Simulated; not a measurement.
# O interstitial in SiC: how the atoms around it move

An O interstitial in SiC, a crystal with space group P6₃mc: charge state −2, in a supercell of 109 atoms. The atoms were relaxed with r²SCAN.

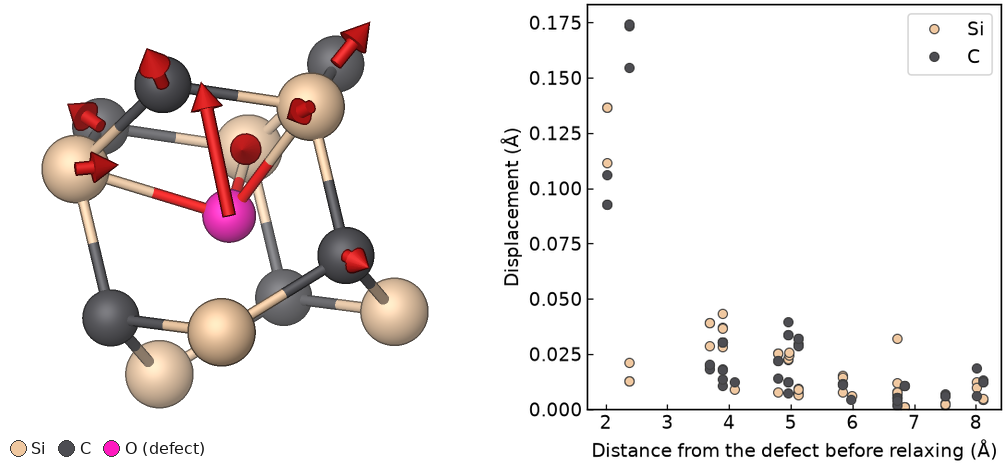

Left: the surroundings of the defect before relaxing, with arrows 4 times as long as the displacements. Right: how far each other atom moves.

The nearest neighbours of the O atom are three Si and three C. Some of them move toward it and others away: Si from 2.01 Å to 1.73 Å; C from 2.01 Å to 2.34 Å. Three C from farther out come as near as that, 2.29 Å away. O itself leaves the site's centre by 0.42 Å. The largest displacement of another atom is 0.17 Å; beyond 4.6 Å, half the shortest distance between a defect and its periodic image, no atom moves by more than 0.04 Å.

Run time: 5.4 min on 4 threads of Arm Neoverse V1, shared host (relaxation of atoms, r2SCAN, Si54C54O, 109 atoms, charge -2, k-mesh 1×1×1, cutoff 500 eV).
